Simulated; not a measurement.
## Optical spectrum of BN (Qingsongite), level by level

How far do the settings move the optical read-outs of BN (Qingsongite)?

Calculated with an electronic-structure code; DFT, PBE, plane-wave PAW, default files, scalar-relativistic, independent-particle optical response without local fields.

## 1. The structure

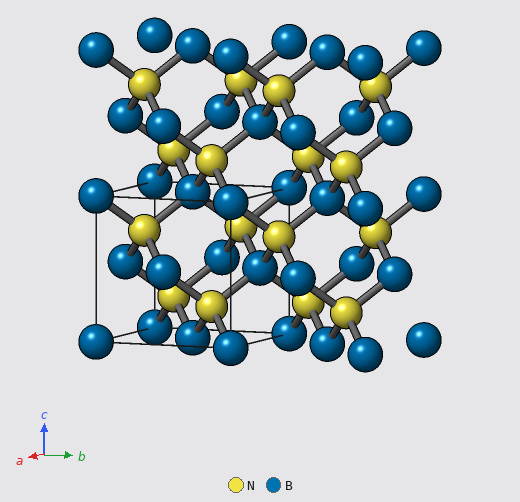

Start, viewed slightly off an axis; nitrogen yellow, boron blue. 1×2×2 cells are drawn. This picture shows the conventional cell, with its axes. Bonds to atoms that aren't drawn are left out. Some periodic images of atoms are drawn too.

Coordinates:

```cif
data_structure
_symmetry_space_group_name_H-M 'F-43m'
_symmetry_Int_Tables_number 216
_cell_length_a 3.6150
_cell_length_b 3.6150
_cell_length_c 3.6150
_cell_angle_alpha 90.000
_cell_angle_beta 90.000
_cell_angle_gamma 90.000
_cell_volume 47.24
loop_
_atom_site_label
_atom_site_type_symbol
_atom_site_symmetry_multiplicity
_atom_site_Wyckoff_symbol
_atom_site_fract_x
_atom_site_fract_y
_atom_site_fract_z
_atom_site_occupancy
N1 N 4 c 0.25000 0.25000 0.25000 1
B1 B 4 a 0.00000 0.00000 0.00000 1
```

## 2. Spectrum

The spectrum is a sum over vertical transitions between filled and empty bands at the fixed density, so many empty bands are needed.

The input, input.yaml:

```yaml
crystal:
  lattice:
    - [0.0, 1.8075, 1.8075]
    - [1.8075, 0.0, 1.8075]
    - [1.8075, 1.8075, 0.0]
  atoms:
    - { symbol: "N", position: [0.75, 0.75, 0.75] }
    - { symbol: B, position: [0.0, 0.0, 0.0] }
kpoints:
  mp_grid: { grid: [11, 11, 11] }
scf:
  occupations: { method: fixed }
hamiltonian:
  xc: pbe
  pseudopotentials: { kind: paw }
output:
  optics:
    e_range: [0, 22]
    de: 0.05
    sigma: 0.2
    nscf_kmesh: { grid: [16, 16, 16] }
    bands: { spectra_wanted_up_to: 22 }
```

On the command line:

```console
$ dft run input.yaml --threads 4 --pin off --max-ram 8192MiB --backend cpu --events-out ev --progress --plain --runs-dir out
```

Numbers of over 12 decimals in the logs are rounded to 6 here.

Log:

```text
[...]
Crystal: 2 atoms, lattice volume = 11.810 Å³
Basis set: ecut = 420 eV, 259 PW (Γ)
Bands: 8, of which v1, the nominal top of the filled ones, is band 4 counted from 1 (3 counted from 0)
[...]
Space group: F-43m (ITA 216), of the structure as read, at distance tolerance 2.3e-5 Å
k-points: 56 of 1331 (time reversal used)
[...]
preconditioner: auto → none  [insulator: Δε(μ)=4.578 eV  Ē_g=20.012 eV  n_scr=0 (ndim 8)  ℏωp=30.6 eV  f_vac=0.000  ε∞_Penn≈3.3]
[...]
SCF 1 converged in 7 iterations: F = -542.274911 eV  dr2 = 1.98e-12
[...]
SCF converged after 7 iterations
Free energy (F): -542.274911 eV
[...]
Fermi energy:    11.179540 eV
[...]
(head of the table of spectra)
# eps_inf(xx yy zz) = 4.707464 4.707464 4.707464
# eps_inf_bands = all
# eps_inf_summed_bands(xx yy zz) = 4.671711 4.671711 4.671711
# eps_inf_completed(xx yy zz) = 4.707464 4.707464 4.707464
# k_sum = mesh_cells
# eps2_relative_error = 0.0012
# eps_inf_relative_error = 0.0040
# f_sum_n_eff(xx yy zz) = 6.583264 6.583264 6.583264 of n_electrons = 8.000000
# f_sum_n_eff_momentum_only(xx yy zz) = 6.970441 6.970441 6.970441
# n_bands = 13
# n_bands_set_by = photon_energy
# valid_up_to_ev = 27.724070
# evaluated_top_ev = 59.600000
# all_electron_strengths = true
# band_completion = completed
# lanczos_steps = 5
# wanted_up_to_ev = 22.000000
# change_inside_cells = 0.0003 (estimated)
```

The job ended after 1.1 s (4 threads of AMD EPYC 9R45, shared host; peak memory 0.48 GiB; 3.5 s of CPU time).

Read-outs, printed or worked out from the files:

```
electronic dielectric constant ε∞, mean over x, y and z (by symmetry where fewer were run) : 4.707
absorption onset, first axis (α over 10⁴ cm⁻¹, or the direct gap if that lies higher)      : 8.831 eV
main peak of Im epsilon, first axis                                                        : 12.03 eV
least direct gap on the mesh                                                               : 8.831 eV
bands summed                                                                               : 13
spectra valid up to                                                                        : 27.72 eV
program's estimate of the k-sum error in Im epsilon                                        : 0.12 %
electrons in the f-sum                                                                     : 6.583
```

The Im ε, any direction has structure finer than the step of the table below, so its rows give means over 2 eV, whole bins alone (the curve runs from 0 to 22 eV). Peaks (eV: height): 12.1: 17.7.

Im ε, any direction against photon energy; means over each step:

| photon energy (eV) | Im ε, any direction |
| --- | --- |
| 6 | 0 |
| 8 | 0.141 |
| 10 | 6.74 |
| 12 | 13.3 |
| 14 | 6.55 |
| 16 | 4.00 |
| 18 | 2.00 |
| 20 | 1.12 |

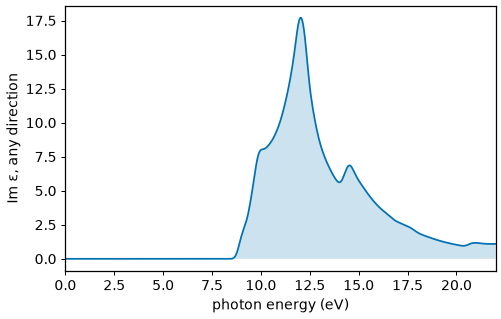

Im ε, any direction against photon energy.

## 3. Sum at the mesh points, 16×16×16

Without k·p interpolation the sum runs over the mesh points alone, as most programs do it; it is cheaper and noisier.

Edit input.yaml of step 2 so:

```diff
@@ -21,2 +21,3 @@
     nscf_kmesh: { grid: [16, 16, 16] }
+    kdotp_interpolation: "off"
     bands: { spectra_wanted_up_to: 22 }
```

Log:

```text
[...]
Crystal: 2 atoms, lattice volume = 11.810 Å³
Basis set: ecut = 420 eV, 259 PW (Γ)
Bands: 8, of which v1, the nominal top of the filled ones, is band 4 counted from 1 (3 counted from 0)
[...]
k-points: 56 of 1331 (time reversal used)
[...]
SCF 1 converged in 7 iterations: F = -542.274911 eV  dr2 = 1.98e-12
[...]
SCF converged after 7 iterations
Free energy (F): -542.274911 eV
[...]
Fermi energy:    11.179540 eV
[...]
(head of the table of spectra)
# eps_inf(xx yy zz) = 4.707289 4.707289 4.707289
# eps_inf_bands = all
# eps_inf_summed_bands(xx yy zz) = 4.671536 4.671536 4.671536
# eps_inf_completed(xx yy zz) = 4.707289 4.707289 4.707289
# k_sum = mesh_points (output.optics.kdotp_interpolation: off)
# eps_inf_relative_error = 0.0070
# f_sum_n_eff(xx yy zz) = 6.583046 6.583046 6.583046 of n_electrons = 8.000000
# f_sum_n_eff_momentum_only(xx yy zz) = 6.970753 6.970753 6.970753
# n_bands = 13
# n_bands_set_by = photon_energy
# valid_up_to_ev = 27.724070
# evaluated_top_ev = 58.900000
# all_electron_strengths = true
# band_completion = completed
# lanczos_steps = 5
# wanted_up_to_ev = 22.000000
```

It took 0.81 s on 4 threads; peak memory 0.34 GiB; 2.6 s of CPU time.

The sum runs over mesh points 0.19 Å⁻¹ apart with no interpolation, so peaks are partly noise of the mesh and static values carry its error.

The Im ε has structure finer than the step of the table below, so its rows give means over 1 eV, whole bins alone (the curve runs from 0 to 22 eV). Peaks (eV: height): base run 12.1: 17.7; sum at the mesh points, 16×16×16 11.9: 17.9, 14.7: 8.59.

The runs together. Table of Im ε by photon energy; means over each step:

| photon energy (eV) | base run | sum at the mesh points, 16×16×16 |
| --- | --- | --- |
| 8 | 5.5e-4 | 6.7e-4 |
| 9 | 1.73 | 1.68 |
| 10 | 7.41 | 7.51 |
| 11 | 10.4 | 10.4 |
| 12 | 15.7 | 15.7 |
| 13 | 8.97 | 9.02 |
| 14 | 6.12 | 6.02 |
| 15 | 5.82 | 5.66 |
| 16 | 3.91 | 3.99 |
| 17 | 2.75 | 2.98 |
| 18 | 1.98 | 1.75 |
| 19 | 1.40 | 1.39 |
| 20 | 1.04 | 1.11 |
| 21 | 1.13 | 1.05 |

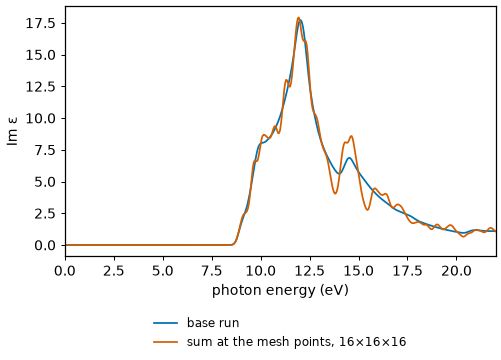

Im ε, plotted against photon energy.

ε∞ stays at 4.71 and the least direct gap stays at 8.83 eV, in 75 % of the base run's time.

## 4. Norm-conserving files

Norm-conserving potentials need a higher cutoff and treat the core region otherwise than PAW, so they check the potentials.

This step: DFT, PBE, plane waves, norm-conserving files, scalar-relativistic, independent-particle optical response without local fields.

Edit input.yaml of step 3 so:

```diff
@@ -14,3 +14,3 @@
   xc: pbe
-  pseudopotentials: { kind: paw }
+  pseudopotentials: { kind: nc }
 output:
@@ -21,3 +21,2 @@
     nscf_kmesh: { grid: [16, 16, 16] }
-    kdotp_interpolation: "off"
     bands: { spectra_wanted_up_to: 22 }
```

Log:

```text
[...]
Crystal: 2 atoms, lattice volume = 11.810 Å³
Basis set: ecut = 1240 eV, 1211 PW (Γ)
Bands: 8, of which v1, the nominal top of the filled ones, is band 4 counted from 1 (3 counted from 0)
[...]
k-points: 56 of 1331 (time reversal used)
[...]
SCF 1 converged in 7 iterations: F = -377.944067 eV  dr2 = 8.00e-10
[...]
SCF converged after 7 iterations
Free energy (F): -377.944067 eV
[...]
Fermi energy:    11.165220 eV
[...]
(head of the table of spectra)
# eps_inf(xx yy zz) = 4.686716 4.686716 4.686716
# eps_inf_bands = all
# eps_inf_summed_bands(xx yy zz) = 4.652357 4.652357 4.652357
# eps_inf_completed(xx yy zz) = 4.686716 4.686716 4.686716
# k_sum = mesh_cells
# eps2_relative_error = 0.0012
# eps_inf_relative_error = 0.0040
# f_sum_n_eff(xx yy zz) = 6.520782 6.520782 6.520782 of n_electrons = 8.000000
# f_sum_n_eff_momentum_only(xx yy zz) = 7.231185 7.231185 7.231185
# n_bands = 13
# n_bands_set_by = photon_energy
# valid_up_to_ev = 27.774473
# evaluated_top_ev = 59.600000
# band_completion = completed
# lanczos_steps = 9
# wanted_up_to_ev = 22.000000
# change_inside_cells = 0.0003 (estimated)
```

It took 1.5 s on 4 threads; peak memory 0.49 GiB; 5.4 s of CPU time.

Numbers from this step:

- electronic dielectric constant ε∞, mean over x, y and z (by symmetry where fewer were run): 4.687
- main peak of Im epsilon, first axis: 12.04 eV
- spectra valid up to: 27.77 eV
- electrons in the f-sum: 6.521

The Im ε has structure finer than the step of the table below, so its rows give means over 2 eV, whole bins alone (the curve runs from 0 to 22 eV). Peaks (eV: height): base run 12.1: 17.7; norm-conserving files 12.1: 17.6.

The runs together. Im ε against photon energy; means over each step:

| photon energy (eV) | base run | norm-conserving files |
| --- | --- | --- |
| 6 | 0 | 0 |
| 8 | 0.141 | 0.139 |
| 10 | 6.74 | 6.72 |
| 12 | 13.3 | 13.3 |
| 14 | 6.55 | 6.53 |
| 16 | 4.00 | 3.97 |
| 18 | 2.00 | 1.98 |
| 20 | 1.12 | 1.11 |

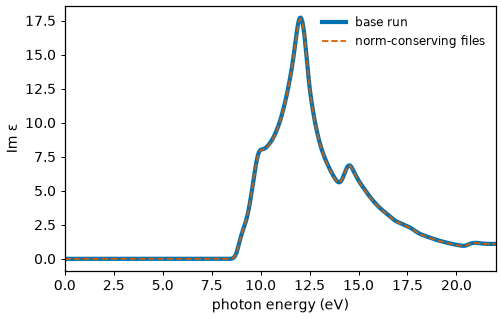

Im ε, plotted against photon energy.

ε∞ goes from 4.71 to 4.69, the least direct gap stays at 8.83 eV, the onset stays at 8.83 eV and the main peak stays at 12.0 eV, at 1.4 times the base run's time.

## 5. Cost and result

Times are for 4 threads of AMD EPYC 9R45, shared host. Results by setting:

| no. | run | electronic dielectric constant ε∞, mean over x, y and z (by symmetry where fewer were run) | least direct gap on the mesh (eV) | time | memory (GiB) |
| --- | --- | --- | --- | --- | --- |
| 1 | spectrum | 4.707 | 8.831 | 1.1 s | 0.48 |
| 2 | sum at the mesh points, 16×16×16 (k not converged) | 4.707 | 8.831 | 0.81 s | 0.34 |
| 3 | norm-conserving files | 4.687 | 8.831 | 1.5 s | 0.49 |

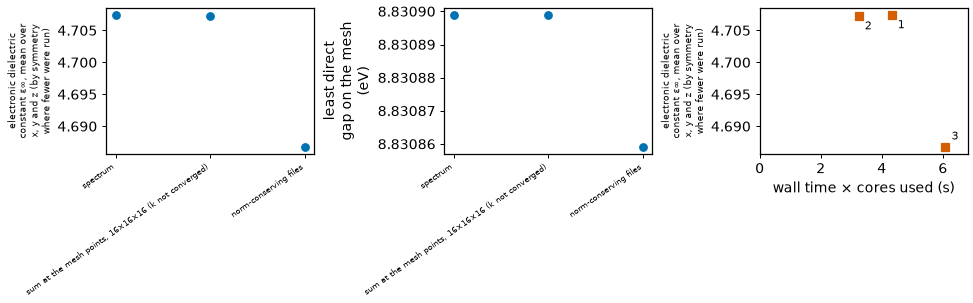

The series as plots; the last panel sets the first result against cost, with the runs numbered as in the table.

## 6. Outcome

```json
{"electronic dielectric constant ε∞, mean over x, y and z (by symmetry where fewer were run) (independent particles)": "4.71", "absorption onset, first axis (α over 10⁴ cm⁻¹, or the direct gap if that lies higher)": "8.83 eV", "main peak of Im epsilon, first axis": "12.0 eV"}
```

**Reading.** ε∞ changes by under 1 % in “norm-conserving files” and “sum at the mesh points, 16×16×16”. Lines 0.2 eV wide carry a tail of absorption under the direct gap, past the threshold already at 8.61 eV. Excitons and phonon-assisted transitions are missing, and so are local fields; PBE gaps are as a rule too small, which pulls the onset down and ε∞ up. In the base run ε includes the program's bounded estimate of what the bands above those summed add.

[Logs are printed without paths, hosts, clocks, repeated set-up lines and the standing remarks that a program may print on its own settings, such as how far it seeks lower states.]

[Hosts, paths, dates, database ids (printed as entryN), source tags and the programs' standing remarks are cut or masked in the printed files.]
